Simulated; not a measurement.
# BP (F-43m):Br_P, thermodynamic levels from a 54-atom cell

Aim: at which Fermi levels does Br_P in BP (F-43m) change its charge? The model is a cell of 54 host atoms with 1 P taken out and 1 Br put in.

Calculated with an electronic-structure code; place-levels on r2SCAN runs: charge-transition levels and formation energies with image-charge correction and potential alignment at the atomic sites; PAW set soft_1.

**1. Set-up**

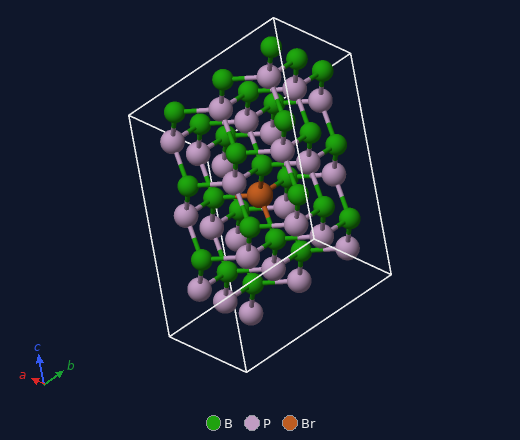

The starting structure, seen slightly off an axis (boron green, phosphorus pink, bromine orange).

The cell holds 54 atoms: 27 B, 26 P and 1 Br. Cell: a = 9.623 Å, b = 9.623 Å, c = 9.623 Å, α = 60.0°, β = 60.0°, γ = 60.0°. It derives from BP (space group F-43m). Nearest the centre at fractional (0.250, 0.583, 0.583): Br10 at 0.00 Å, B35 at 1.96 Å, B29 at 1.96 Å, B17 at 1.96 Å, B33 at 1.96 Å, P28 at 3.21 Å, P14 at 3.21 Å, P6 at 3.21 Å.

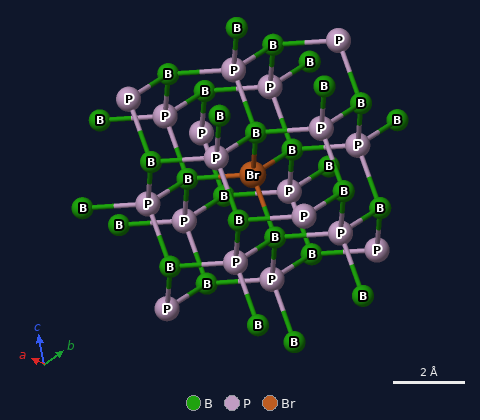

The atoms within 5 Å of the centre.

The host's dielectric constants go in as inputs: 9.31 for the electrons alone, 9.42 with the ions, computed on the host (DFPT, PBEsol, on the r2SCAN cell), and a cell off the functional's own equilibrium shifts the ionic part.

The cell's shortest repeat is 9.6 Å.

**2. Charge states**

A transition level is the Fermi level at which two charge states cost the same, so each charge needs its own total energy, at its own relaxed structure.

Random displacements of about 0.05 Å break the site symmetry at the start, so that the relaxation can reach a distorted minimum if there is one. Forces are taken on a 2×2×2 shifted mesh. The cell holds 1 electron more than the neutral one, with a uniform background that keeps it neutral on the whole. The electron count is odd, so at least one spin is unpaired; this run locks the moment at 1 μB.

The sampling was tested on the host first: at the k-points planned (1x1x1 shifted 0.25 0.25 0.25) its energy lies 0.152 eV an atom from the dense-mesh value, so the final energies take a denser sampling.

One of the inputs; charge, spin and start change from state to state.

Contents of qm1_M1.relax/input.yaml:

```yaml
crystal:
  lattice:
    - [0.0, 6.80455623, 6.80455623]
    - [6.80455623, 0.0, 6.80455623]
    - [6.80455623, 6.80455623, 0.0]
  atoms:
    - { symbol: B, position: [0.0, 0.0, 0.0] }
    - { symbol: P, position: [0.25, 0.25, 0.25] }
[... 1 atom line left out ...]
    - { symbol: P, position: [0.25, 0.25, 0.58333333] }
[... 1 atom line left out ...]
    - { symbol: P, position: [0.25, 0.25, 0.91666667] }
[... 1 atom line left out ...]
    - { symbol: P, position: [0.25, 0.58333333, 0.25] }
[... 1 atom line left out ...]
    - { symbol: Br, position: [0.25, 0.58333333, 0.58333333] }
[... 1 atom line left out ...]
    - { symbol: P, position: [0.25, 0.58333333, 0.91666667] }
[... 1 atom line left out ...]
    - { symbol: P, position: [0.25, 0.91666667, 0.25] }
[... 1 atom line left out ...]
    - { symbol: P, position: [0.25, 0.91666667, 0.58333333] }
    - { symbol: B, position: [0.0, 0.66666667, 0.66666667] }
[... 4 atom lines left out ...]
    - { symbol: P, position: [0.58333333, 0.25, 0.58333333] }
[... 2 atom lines left out ...]
    - { symbol: B, position: [0.33333333, 0.33333333, 0.0] }
    - { symbol: P, position: [0.58333333, 0.58333333, 0.25] }
[... 1 atom line left out ...]
    - { symbol: P, position: [0.58333333, 0.58333333, 0.58333333] }
    - { symbol: B, position: [0.33333333, 0.33333333, 0.66666667] }
[... 3 atom lines left out ...]
    - { symbol: B, position: [0.33333333, 0.66666667, 0.33333333] }
[... 1 atom line left out ...]
    - { symbol: B, position: [0.33333333, 0.66666667, 0.66666667] }
[... 10 atom lines left out ...]
    - { symbol: P, position: [0.91666667, 0.58333333, 0.58333333] }
    - { symbol: B, position: [0.66666667, 0.33333333, 0.66666667] }
    - { symbol: P, position: [0.91666667, 0.58333333, 0.91666667] }
[... 2 atom lines left out ...]
    - { symbol: B, position: [0.66666667, 0.66666667, 0.33333333] }
    - { symbol: P, position: [0.91666667, 0.91666667, 0.58333333] }
[... 1 atom line left out ...]
    - { symbol: P, position: [0.91666667, 0.91666667, 0.91666667] }
  host:
    repeats: [3, 3, 3]
    atoms:
      - { symbol: B, position: [0.0, 0.0, 0.0] }
      - { symbol: P, position: [0.75, 0.75, 0.75] }
total_charge: -1
basis:
  ecutwfc: 500
  xc_grid: 2
hamiltonian:
  xc: r2scan
  pseudopotentials: { kind: paw, paw: { folder: soft_1 } }
kpoints:
  mp_grid: { grid: [2, 2, 2], shift: [0.5, 0.5, 0.5] }
magnetization:
  spin_polarized: true
  initial_magnetization: 1
  spin_locking: { lock_magnetization: hard }
scf:
  occupations: { method: fixed }
  max_iter: 100
output:
  forces: true
  charged_corrections:
    epsilon: 9.31
    static_epsilon: 9.42
    defect_position: [0.25, 0.583333, 0.583333]
relax:
  f_tol: 0.02
  max_steps: 80
  random_displacement: { amplitude: 0.05, seed: 2649 }
checkpoint:
  write: "../qm1_M1.relax.run"
  compress: false
  write_wavefunctions: true
  write_every: 100000
```

On the command line:

```bash
dft run input.yaml --threads 4 --pin off --max-ram 7536MiB --backend cpu --events-out ev --progress --plain --runs-dir out
```

The run of this state that the levels use, under r2SCAN:

Contents of qm1_M1.point/input.yaml:

```yaml
crystal:
  checkpoint: "../qm1_M1.relax.run"
  host: checkpoint
total_charge: -1
basis:
  ecutwfc: 500
  xc_grid: 2
hamiltonian:
  xc: r2scan
  pseudopotentials: { kind: paw, paw: { folder: soft_1 } }
kpoints:
  mp_grid: { grid: [2, 2, 2], shift: [0.5, 0.5, 0.5] }
magnetization:
  spin_polarized: true
  initial_magnetization: 1
  spin_locking: { lock_magnetization: hard }
scf:
  occupations: { method: fixed }
  max_iter: 100
output:
  forces: true
  eigenvalues: true
  charged_corrections:
    epsilon: 9.31
    static_epsilon: 9.42
    defect_position: [0.25, 0.583333, 0.583333]
  eigenstates: { localisation: true }
  populations: true
  efg: {}
checkpoint:
  read: "../qm1_M1.relax.run"
  write: "../qm1_M1.point.run"
  compress: false
  write_wavefunctions: false
  write_every: 100000
```

Relaxations under r2SCAN at a 2×2×2 shifted mesh; times on 4 threads of Arm Neoverse V1, shared host:

```csv
charge,moment (μB),occupations,outcome,steps,largest displacement against the far atoms (Å),time
−1,1,fixed,converged,9,0.35,9.5 min
0,0,fixed,converged,7,0.30,3 min
+1,1,fixed,converged,7,0.28,7.8 min
+2,0,fixed,converged,5,0.24,2.4 min
0,2,fixed,converged,8,0.37,9.1 min
```

Single points under r2SCAN at a 2×2×2 shifted mesh; times on 4 threads of Arm Neoverse V1, shared host:

```
charge  moment (μB)  occupations    outcome  time
    −1            1        fixed  converged  54 s
     0            0        fixed  converged  27 s
    +1            1        fixed  converged  55 s
    +2            0        fixed  converged  24 s
     0            2        fixed  converged  82 s
```

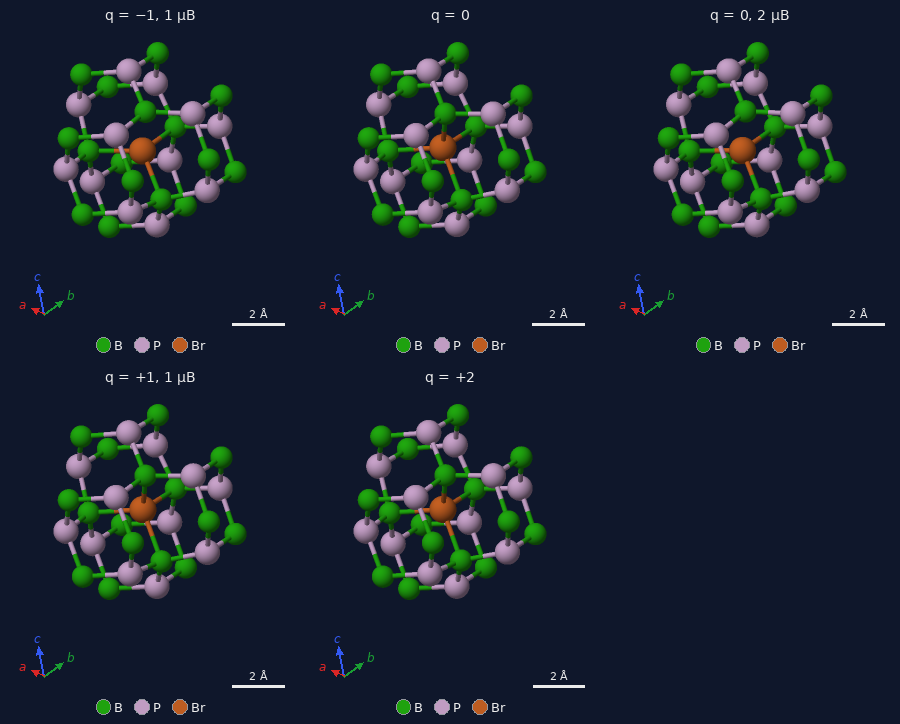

The structures near the centre after relaxation with r2SCAN, by charge.

Distances (Å) from Br10 to the nearest atoms after relaxation with r2SCAN:

```csv
charge,moment (μB),1.,2.,3.,4.,5.,6.
−1,1,B 2.17,B 2.17,B 2.17,B 2.52,P 3.07,P 3.07
0,0,B 2.18,B 2.26,B 2.26,B 2.27,P 3.22,P 3.22
0,2,B 2.15,B 2.15,B 2.15,B 2.51,P 3.09,P 3.09
+1,1,B 2.18,B 2.24,B 2.24,B 2.24,P 3.23,P 3.23
+2,0,B 2.20,B 2.20,B 2.20,B 2.20,P 3.24,P 3.24
```

**3. Levels against the band edges, r2SCAN**

A charged cell interacts with its images and the background, and its potential has another zero than the host's. place-levels removes the first by a point-charge model, screened by the static dielectric constant since the ions have relaxed around the charge, and the second by comparing potentials at atoms far from the defect.

The host is a run of the defect-free crystal in the same cutoffs, grids and k-points, so that basis and sampling errors cancel in part in the differences. The host is run in a cell of 2 atoms on a matching mesh. Its band edges are searched through the zone by a band path, so the gap is smaller than, or equal to, that on the mesh. Chemical potentials are energies per atom of P (black phosphorus) and Br (solid Br2 (Cmce)), run with the same functional and cutoff.

Contents of levels.point.yaml:

```yaml
host:
  run: host.point.run
states: [qm1_M1.point.run, q0.point.run, qp1_M1.point.run, qp2.point.run, q0_M2.point.run]
geometry_from:
  qm1_M1.point.run: qm1_M1.relax.run
  q0.point.run: q0.relax.run
  qp1_M1.point.run: qp1_M1.relax.run
  qp2.point.run: qp2.relax.run
  q0_M2.point.run: q0_M2.relax.run
  host.point.run: host.relax.run
chemical_potentials:
  P:
    energy: -759.166194
    dataset: "<sha256 of the dataset>"
  Br:
    energy: -2792.869391
    dataset: "<sha256 of the dataset>"
epsilon: 9.31
static_epsilon: 9.42
vertical:
  - { from: qm1_M1.point.run, to: qm1_M1.point_neutral.run }
  - { from: qp1_M1.point.run, to: qp1_M1.point_neutral.run }
  - { from: qp2.point.run, to: qp2.point_neutral.run }
```

On the command line:

```bash
dft place-levels levels.point.yaml -- --threads 4 --pin off --max-ram 7536MiB
```

Numbers of over 12 decimals in the logs are rounded to 6 here.

What it wrote:

```text
[... repeated set-up lines and file paths are left out, and long positions are rounded to six places ...]
(+2/+1) 0.483 eV above the valence edge, 0.924 eV under the conduction edge
(+1/0) 1.092 eV above the valence edge, 0.315 eV under the conduction edge
(0/-1) 1.576 eV above the valence edge (+1.727 eV without the band-filling correction), in the conduction band
formation energy of charge +2: +4.295 eV with the Fermi level at the valence edge
formation energy of charge +1: +4.778 eV with the Fermi level at the valence edge
formation energy of charge 0: +5.870 eV with the Fermi level at the valence edge
formation energy of charge -1: +7.446 eV with the Fermi level at the valence edge
vertical -1 to 0: no energy, since no alignment is typed
  the change from vertical[0].from (qm1_M1.point.run) to vertical[0].to (qm1_M1.point_neutral.run): by its spins about the atoms it stands at 0.329 0.663 0.662, with an rms radius of about 2.4 Å (1.4 1.4 1.4 Å across the planes of the cell's vectors); [...]
vertical +1 to 0: no energy, since no alignment is typed
  the change from vertical[1].from (qp1_M1.point.run) to vertical[1].to (qp1_M1.point_neutral.run): by its potential at epsilon 9.31 it stands at 0.266 0.600 0.600, with an rms radius of about 3.6 Å (2.1 2.1 2.1 Å across the planes of the cell's vectors); [...]
vertical +2 to 0: no energy, since no alignment is typed
  the change from vertical[2].from (qp2.point.run) to vertical[2].to (qp2.point_neutral.run): by its potential at epsilon 9.31 it stands at 0.271 0.604 0.604, with an rms radius of about 3.3 Å (1.9 1.9 1.9 Å across the planes of the cell's vectors); [...]
  edges by r2scan, gap 1.407 eV; the host is sampled to repeats of 19.25 Å
  the defect's cells are sampled to repeats of 19.25 Å, like sampling
  charge +2: -26798.4581 eV with its correction of +1.129 eV, at epsilon 9.42, aligned at sites: +0.0494 eV, mean over 19 atomic sites at or beyond 4.81 Å from the defect at [0.2500, 0.5833, 0.5833], with +0.000000 for the charge's moments and without [...]
  charge +1: -26788.7452 eV with its correction of +0.343 eV, at epsilon 9.42, aligned at sites: +0.0855 eV, mean over 19 atomic sites at or beyond 4.81 Å from the defect at [0.2500, 0.5833, 0.5833], with +0.000000 for the charge's moments and without [...]
  charge 0: +0.000 eV for its dipole among its images, +0.000 omitted
  charge -1: -26767.4677 eV with its correction of +0.070 eV, at epsilon 9.42, aligned at sites: +0.1873 eV, mean over 19 atomic sites at or beyond 4.81 Å from the defect at [0.2500, 0.5833, 0.5833], with +0.000000 for the charge's moments and without [...]
  charge 0: states[4] (q0_M2.point.run) stands 0.170 eV higher, with a moment of 2.00 μB against 0.00
  of states[3] (qp2.point.run): it parts from the run at its places by a charge that spreads by about 1.9 Å along one vector (1.4 Å or more is wide), by its potential at epsilon 9.31, taken for that of held ions (one typed too small widens it), where the cell [...]
  of states[2] (qp1_M1.point.run): it parts from the run at its places by a charge that spreads by about 2.1 Å along one vector (1.4 Å or more is wide), by its potential at epsilon 9.31, taken for that of held ions (one typed too small widens it), where the [...]
  of states[0] (qm1_M1.point.run): it parts from the run at its places by a charge that spreads by about 1.4 Å along one vector (1.4 Å or more is wide), by the spins about the atoms, where the cell does not tell a trapped carrier from a band state. [...]
  of states[4] (q0_M2.point.run): stability_check_not_made
  of vertical[0].from (qm1_M1.point.run): stability_check_not_made; [...]
  of vertical[1].from (qp1_M1.point.run): stability_check_not_made; [...]
  of vertical[2].from (qp2.point.run): it parts from the run at its places by a charge that spreads by about 1.9 Å along one vector (1.4 Å or more is wide), by its potential at epsilon 9.31, taken for that of held ions (one typed too small widens it), where [...]
```

The job ended after 0.51 s (4 threads of Arm Neoverse V1, shared host).

Levels between the charges placed, in eV above the valence top:

```
        gap (eV)  (+2/+1)  (+1/0)  (0/−1)
r2SCAN      1.41     0.48    1.09    1.58
```

Corrections by state:

```csv
charge,moment (μB),image terms and alignment (eV),band filling (eV),ε used,"over the lowest of its charge, as the program ranks them, band filling apart (eV)"
+2,0.0,1.129,-,9.42,0.000
+1,1.0,0.343,-,9.42,0.000
0,0.0,0.000,-,-,0.000
−1,1.0,0.070,-0.151,9.42,0.000
0,2.0,0.000,-,-,0.170
```

The charged structures listed were also run neutral, and place-levels reads from each pair, by the potential or the spins, how wide the charge is by which they differ; that can be the carrier of either run.

| charge | rms radius (Å) | spread where it is widest against the cell (Å) | wide from (Å) | reading |
| --- | --- | --- | --- | --- |
| +2 | 3.3 | 1.89 | 1.36 | wide |
| +1 | 3.6 | 2.11 | 1.36 | wide |
| −1 | 2.4 | 1.40 | 1.36 | wide |

The neutral runs of these pairs need not share the spin of the lowest neutral state, and very wide values only mean spread over the cell.

From the program's caveats on the states, each cut to its opening words:

- charge +2: it parts from the run at its places by a charge that spreads by about 1.9 Å along one vector (1.4 Å or more is wide), by its potential at epsilon 9.31, taken [...]
- charge +2: its alignment with the host at atomic sites is doubtful: the mean over the far sites moves by -0.1383 eV from their farther parts to their nearer, more than [...]
- charge +1 (1 μB): it parts from the run at its places by a charge that spreads by about 2.1 Å along one vector (1.4 Å or more is wide), by its potential at epsilon 9.31, taken [...]
- charge +1 (1 μB): its alignment with the host at atomic sites is doubtful: the mean over the far sites moves by -0.0561 eV from their farther parts to their nearer, more than [...]
- charge +1 (1 μB), −1 (1 μB), 0 (2 μB): flagged: stability check not made
- charge −1 (1 μB): it parts from the run at its places by a charge that spreads by about 1.4 Å along one vector (1.4 Å or more is wide), by the spins about the atoms, where the [...]
- charge −1 (1 μB): a band-filling correction moves a carrier to the host's band edge, which changes its energy by -0.151 eV
- charge −1 (1 μB): its alignment with the host at atomic sites is doubtful: the mean over the far sites moves by +0.0502 eV from their farther parts to their nearer, more than [...]

Chemical potentials of the elements' reference phases, run alike. Formation energies (elemental references), with the Fermi level at the valence top and at the conduction bottom (gap 1.41 eV):

```
charge  at valence top (eV)  at conduction bottom (eV)  correction included (eV)
    +2                 4.29                       7.11                      1.13
    +1                 4.78                       6.19                      0.34
     0                 5.87                       5.87                      0.00
    −1                 7.45                       6.04                     -0.08
```

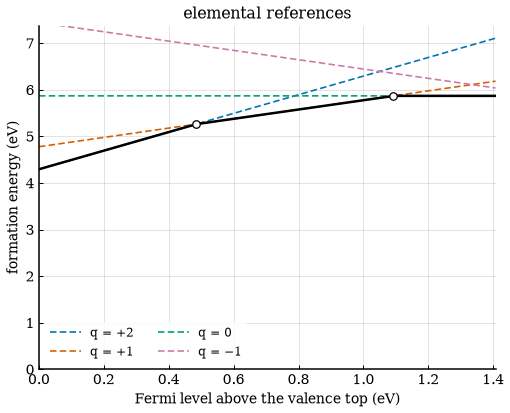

Formation energy against Fermi level; the thick line follows the lowest charge state and circles mark the transition levels.

The charge transition levels (eV, zero at the valence-band top of the host):

```csv
,conduction bottom,valence top
Br_P,1.41,0.00
```

|  | level | energy (eV) |
| --- | --- | --- |
| Br_P | (+2/+1) | 0.48 |
| Br_P | (+1/0) | 1.09 |
| Br_P | (0/−1) | 1.58 |

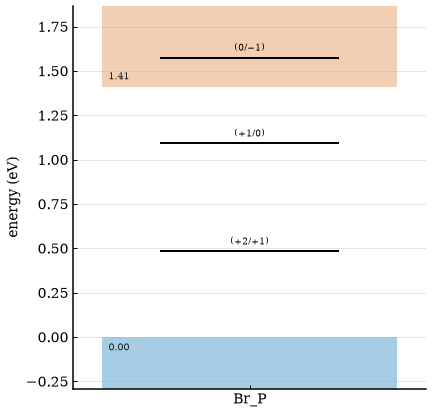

Charge transition levels. Shaded: valence and conduction bands.

**4. Outcome**

```json
{
  "gap of the host": "1.41 eV (r2SCAN)",
  "level (plus 2/plus 1)": "0.48 eV above the valence top",
  "level (plus 1/0)": "1.09 eV above the valence top",
  "level (0/minus 1)": "1.58 eV above the valence top, past the conduction bottom (1.73 eV above the valence top without the band-filling term)",
  "lowest of the charges placed, just above the valence top (0.02 eV)": "+2",
  "lowest of the charges placed, just below the conduction bottom (0.02 eV)": "0",
  "lowest formation energy at mid-gap of the charges run, elemental references": "5.48 eV"
}
```

**Reading.** Of the charges placed (−1, 0, +1 and +2), the lowest changes at 0.48 eV (+2/+1) and 1.09 eV (+1/0) above the valence top, in a gap of 1.41 eV. (+2/+1) and (+1/0) lie nearer to a band edge than the share of the finite-size correction in them (0.79 and 0.34 eV), and that correction holds for a localised charge alone. Charges above +2 were not placed, so these runs say nothing of levels that involve them. States placed: +2 at 0 μB; +1 at 1 μB; 0 at 0 μB and 2 μB; −1 at 1 μB. Other spin states or structures, where not listed, weren't placed. The program finds carriers beyond a band edge of the host and adds a band-filling term at charge −1 (-0.15 eV); steps to such a charge show no bound level, and a defect level inside a band would be read the same way. Br is taken at its element; compounds, which aren't counted here, bound the chemical potentials and would shift these formation energies. The program doubts the alignment of potentials for at least one state, a sign that the cell is small. Keep in mind: r2SCAN makes the gap too small and tends to spread out bound carriers.

[Logs are printed without paths, hosts, clocks, repeated set-up lines and the standing remarks that a program may print on its own settings, such as how far it seeks lower states.]

[Hosts, paths, dates, database ids (printed as entryN), source tags and the programs' standing remarks are cut or masked in the printed files.]

[Where a table of states has a column of steps, it counts the stored structures, which are thinned; the runs took as many ionic steps or more.]

[A defect's name tells the site on which it was built; relaxed atoms can leave that site.]

[For some hosts the program warned that the k-mesh of the response run may be too coarse for force constants and the static dielectric constant; such warnings are not shown here.]
